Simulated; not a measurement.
# V_O (F centre) in SiO2 (P3_121), charge 0, part 2 of 2

Wanted: the geometry of V_O (F centre) at charge 0 in SiO2 (P3_121), and the states that it brings. We take a cell of 72 host atoms with 1 O taken out.

Plane-wave PAW DFT, PBE; relaxation and single points of a defect supercell.

So far. Step 2 (Relaxation, PBE): Among the atoms that came to bonding distance: Si12–Si27 2.46 Å (from 3.12).

**3. Single point**

Level of this step: plane-wave PAW DFT, PBE; single point of a neutral defect supercell on the structure relaxed with PBE.

This run also reports how far each state near the gap is spread.

The input, q0.point/input.yaml:

```yaml
crystal:
  checkpoint: "../q0.relax_smeared.run"
  host: checkpoint
basis:
  ecutwfc: 420
  xc_grid: 2
hamiltonian:
  xc: pbe
kpoints:
  mp_grid: { grid: [1, 1, 1] }
scf:
  occupations: { method: fermi_dirac, width: 0.01 }
  max_iter: 80
output:
  forces: true
  eigenvalues: true
  charged_corrections:
    epsilon: [2.43, 2.43, 2.45]
    static_epsilon: [4.56, 4.56, 4.79]
    defect_position: [0.293665, 0.426878, 0.559606]
  eigenstates: { localisation: true }
  populations: true
  band_densities: [{ bands: [v1, v1] }, { bands: [c1, c1] }]
  write_density: true
  write_potential: true
  volumetric_format: npy
checkpoint:
  read: "../q0.relax_smeared.run"
  write: "../q0.point.run"
  compress: false
  write_wavefunctions: false
  write_every: 100000
```

Command:

```sh
$ dft run input.yaml --threads 4 --pin off --max-ram 7536MiB --backend cpu --events-out ev --progress --plain --runs-dir out
```

Numbers of over 12 decimals in the logs are rounded to 6 here.

Output:

```text
[...]
crystal.checkpoint: the structure is that of <dir>, a `relax` run, at its step 8: its result, under pbe at a charge of 0 e; 71 atoms read, 0 with a starting moment; crystal.structure_sha256 for this input is
[...]
Crystal: 71 atoms, lattice volume = 962.312 Å³
Basis set: ecut = 420 eV, 18793 PW (Γ), exchange–correlation on 144×144×150 points (8 copies of the dense FFT grid, shifted against one another)
Bands: 260, of which v1, the nominal top of the filled ones, is band 189 counted from 1 (188 counted from 0)
Symmetry: 1 space group operations
[...]
k-points: 1
[...]
SCF iter   1: F=—  HF=-42007.591174 eV  |F-HF|=—  |Δ(HF+E_count)|=         —  Δρ=3.71e-6  dr2=9.95e-8  ethr=8.32e-11  ⟨swp⟩=4.0  Hψ=423  notcnv=0
[...]
SCF iter   2: F=-42007.591174 eV  HF=-42007.591174 eV  |F-HF|=1.83e-8  |Δ(HF+E_count)|=   1.31e-8  Δρ=1.68e-6  dr2=2.86e-8  ethr=2.63e-11  ⟨swp⟩=8.0  Hψ=1445  notcnv=0
SCF 1 converged in 2 iterations: F = -42007.591174 eV  dr2 = 2.86e-8
[...]
SCF converged after 2 iterations
Free energy (F): -42007.591174 eV
[...]
Internal energy: -42007.591174 eV  (E = F + TS)
E sigma→0 (E₀):  -42007.591174 eV
Fermi energy:    5.000487 eV
[...]
--- Forces (eV/Å), atoms counted from 1 ---
  atom   1  Si     0.00103575    -0.00059802    -0.00052596
  atom   2  Si    -0.00399008    -0.00020428    -0.00063646
  [... 3 atoms left out ...]
  atom   6  O     -0.00153564     0.00123961     0.00185283
  atom   7  O      0.00285164     0.00067737     0.00391812
  [... 4 atoms left out ...]
  atom  12  Si     0.00146450    -0.00011894    -0.00319155
  atom  13  O     -0.00237396     0.00273086     0.00006762
  [... 3 atoms left out ...]
  atom  17  O      0.00117239    -0.00061691    -0.00133649
  [... 4 atoms left out ...]
  atom  22  O     -0.00004114    -0.00045413     0.00022146
  [... 4 atoms left out ...]
  atom  27  Si    -0.00288252     0.00063198     0.00384632
  [... 1 atom left out ...]
  atom  29  Si     0.00082793     0.00063495    -0.00265790
  atom  30  O      0.00215019    -0.00149569     0.00036939
  atom  31  O     -0.00045379    -0.00307124    -0.00477814
  [... 40 atoms left out ...]
  max |Σ_I F_I| component: 4.93e-5 eV/Å
--- Band table (eV) ---
[...]
--- Löwdin populations: 71 sites ---
  site symbol       q [e]
     0     Si      2.2095
     1     Si      2.2124
  [... 3 atoms left out ...]
     5      O      6.7779
     6      O      6.7810
  [... 4 atoms left out ...]
    11     Si      2.6277
    12      O      6.7828
  [... 3 atoms left out ...]
    16      O      6.7819
  [... 4 atoms left out ...]
    21      O      6.7888
  [... 4 atoms left out ...]
    26     Si      2.6168
  [... 1 atom left out ...]
    28     Si      2.2138
    29      O      6.7821
    30      O      6.7769
  [... 40 atoms left out ...]
  spilling = 0.013496 (of n_electrons = 378.000000)
--- Band densities, each state counted as filled ---
  window                                       electrons  max residual (eV)  cut levels
  bands: [v1, v1]                               2.000000             1.4e-9           0
  bands: [c1, c1]                               2.000000             5.1e-5           0
```

Wall time 4.3 s (4 threads of Intel Xeon Platinum 8559C (Emerald Rapids), shared host); peak memory 1.1 GiB; 14 s of CPU time.

States next to the filling edge at the first k-point, on the run's own zero (eigenstates.tsv). The participation number counts the atoms that a state is spread over, of 71; bands count from 0.

```csv
spin,band,energy (eV),occupation,participation,largest share on,share
both,183,1.780,2.00,29.3,O58,0.08
both,184,1.863,2.00,31.0,O23,0.07
both,185,1.901,2.00,32.1,O34,0.08
both,186,1.935,2.00,26.8,O26,0.08
both,187,1.985,2.00,24.6,O6,0.11
both,188,2.282,2.00,8.8,Si12,0.19
both,189,7.719,0.00,67.2,O26,0.02
both,190,8.625,0.00,10.0,Si27,0.21
both,191,8.695,0.00,8.3,Si27,0.24
both,192,9.016,0.00,10.4,Si12,0.21
both,193,9.507,0.00,51.8,O66,0.04
```

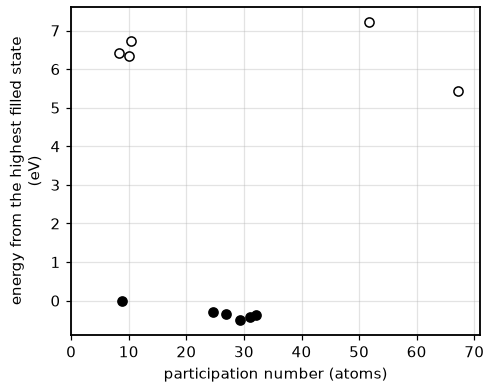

States next to the filling edge at the first k-point: energy against spread. Filled marks are occupied, open marks empty.

Under PBE at the zone centre alone, the highest filled state is spread over 9 of 71 atoms, and the lowest empty one, 5.44 eV above it, is spread over 67 of 71 atoms.

Valence electrons by atom (Löwdin), nearest atoms first, with the excess over far atoms of the same element, which can also hold differences between inequivalent host sites (the log counts sites from 0):

| atom | distance from the centre (Å) | electrons | excess |
| --- | --- | --- | --- |
| Si27 | 1.25 | 2.617 | 0.408 |
| Si12 | 1.39 | 2.628 | 0.419 |
| O30 | 2.18 | 6.782 | -0.006 |
| O6 | 2.38 | 6.778 | -0.010 |
| O31 | 2.44 | 6.777 | -0.011 |
| O7 | 2.46 | 6.781 | -0.007 |
| O17 | 2.55 | 6.782 | -0.006 |
| O13 | 2.69 | 6.783 | -0.005 |

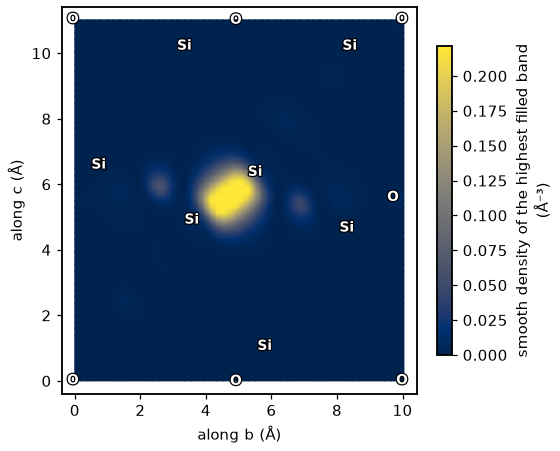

Smooth density of the highest filled band in the bc plane at fractional x = 0.293, through the centre, with atoms of Si and O within 0.45 Å of it.

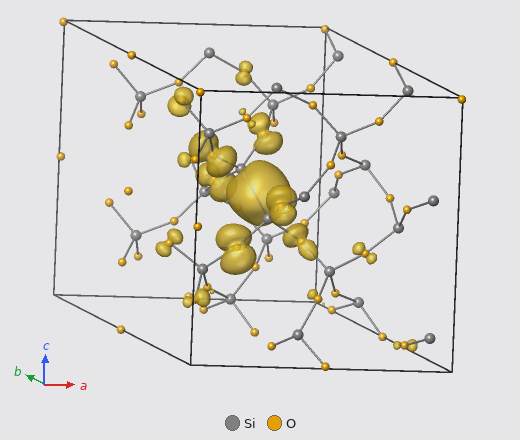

Surface of smooth density of the highest filled band = 0.023 Å⁻³, which holds about 70 % of the integral of its size. Bonds to atoms that aren't drawn are left out.

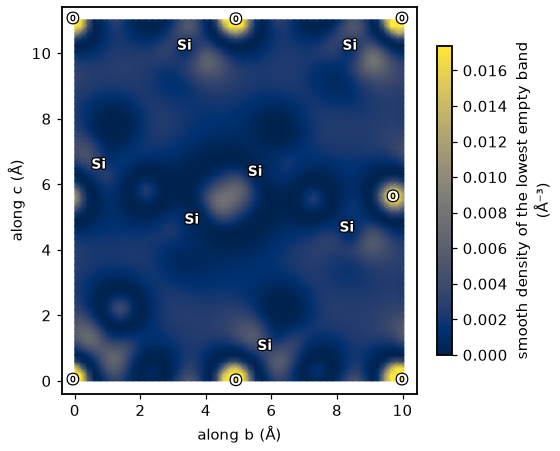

Smooth density of the lowest empty band in the bc plane at fractional x = 0.293, through the centre, with atoms of Si and O within 0.45 Å of it.

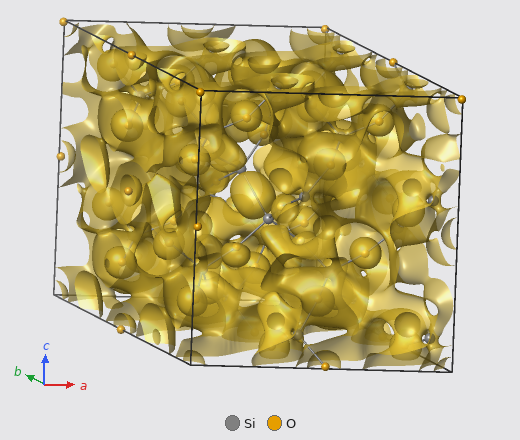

Surface of smooth density of the lowest empty band = 0.002 Å⁻³, which holds about 70 % of the integral of its size. Bonds to atoms that aren't drawn are left out.

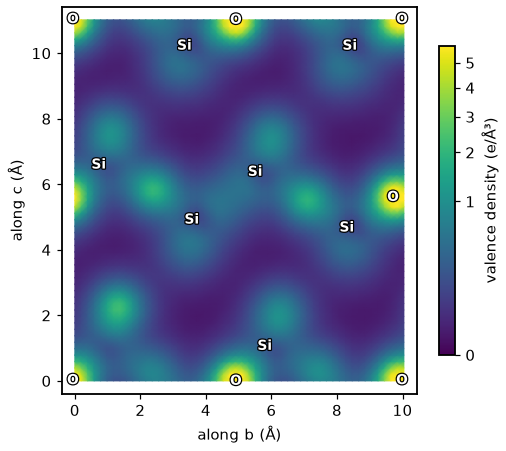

Valence density in the bc plane at fractional x = 0.293, through the centre, with atoms of Si and O within 0.45 Å of it. It is the smooth field of the valence electrons, not physical close to the nuclei. The colour scale is stretched toward low values.

From the caveats of place-levels on the PBE run of this state at the zone centre alone, each cut to its opening words:

- charge 0: its only k-point is the zone centre, where a defect's energies can be off by tenths of an eV or more
- charge 0: its displacements don't fall off away from the defect: farther atoms stand 0.07 Å off the host's places

**4. What came out**

```json
{
 "charge": "0",
 "total moment": "none, the run has no spin polarisation",
 "energy gained in the first finished relaxation of this state as set up": "3.56 eV, from the randomly displaced start",
 "largest displacement from the ideal sites": "0.54 Å",
 "atoms nearest to the centre": "Si 1.25, Si 1.39, O 2.18, O 2.38, O 2.44, O 2.46 Å",
 "highest filled state at the first k-point": "spread over 9 of 71 atoms",
 "lowest empty state at the first k-point": "5.44 eV above it, spread over 67 of 71 atoms"
}
```

What this shows: At charge 0 the cell relaxes by 3.56 eV from its start (a figure that depends in part on that start) in its first finished relaxation; after the last one (PBE) atoms stand up to 0.54 Å from the ideal sites; at the first k-point the highest filled state is spread over 9 of 71 atoms and the lowest empty one lies 5.44 eV above it. place-levels (PBE) holds charge 0 at 0 μB. The energy fell by 3.563 eV from the randomly displaced start; against the sites as typed, O30 ends farthest off, by 0.54 Å, once the mean shift is taken out. What this leaves open: sampling at the zone centre alone can move energies of charged and open-shell states by tenths of an eV or more in cells of this size; PBE makes the gap too small and tends to spread out bound carriers.

[Logs are printed without paths, hosts, clocks, repeated set-up lines and the standing remarks that a program may print on its own settings, such as how far it seeks lower states.]

[Hosts, paths, dates, database ids (printed as entryN), source tags and the programs' standing remarks are cut or masked in the printed files.]

[A defect's name tells the site on which it was built; relaxed atoms can leave that site.]

[For some hosts the program warned that the k-mesh of the response run may be too coarse for force constants and the static dielectric constant; such warnings are not shown here.]
